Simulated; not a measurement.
# Light absorbed by a sheet of TiO₂

A sheet of TiO₂, a = 2.990 Å in the plane. Its cell was built from a single layer of SnO₂, with all Sn replaced by Ti. The response was computed with PBE, for independent particles, on a mesh of 18 × 18 × 1 k-points, with Gaussian lines of 0.17 eV full width. The curve is for a free sheet in a vacuum, with light falling on it at a right angle.

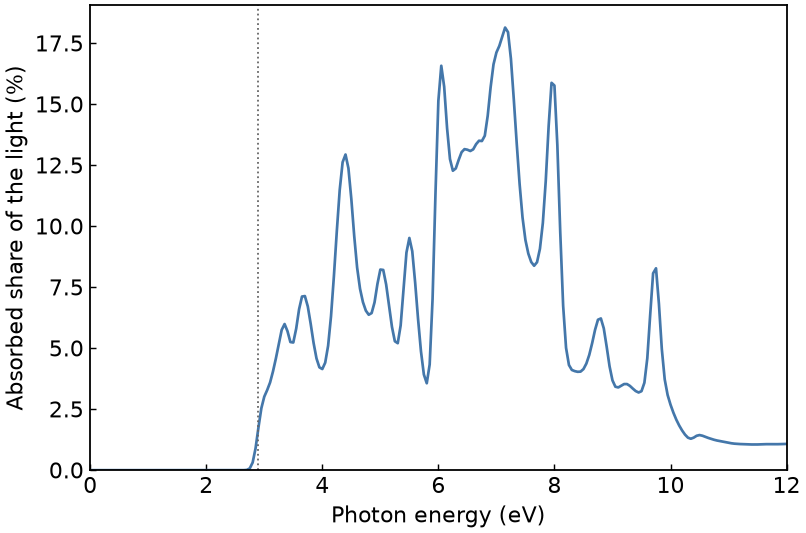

The dotted line marks the smallest vertical gap on the mesh, 2.89 eV. In the range drawn absorption is strongest at 7.2 eV, where the sheet takes up 18.1 % of the light. The first maximum lies at 3.3 eV with 6.0 %. At 4 eV it absorbs 4.1 %.

The attraction between electron and hole, which binds excitons especially strongly in sheets, is left out. Local fields are left out too. PBE as a rule gives too small a gap, which the missing attraction, strong in sheets, offsets in part. Whether the sheet is stable in this form isn't tested.

Measured cost: 5.4 s on 4 threads of AMD EPYC 9R45 (Zen 5), shared host (SCF and optical response, PBE, TiO2, 3 atoms, k-mesh 10×10×1, cutoff 420 eV, dense mesh 18×18×1).
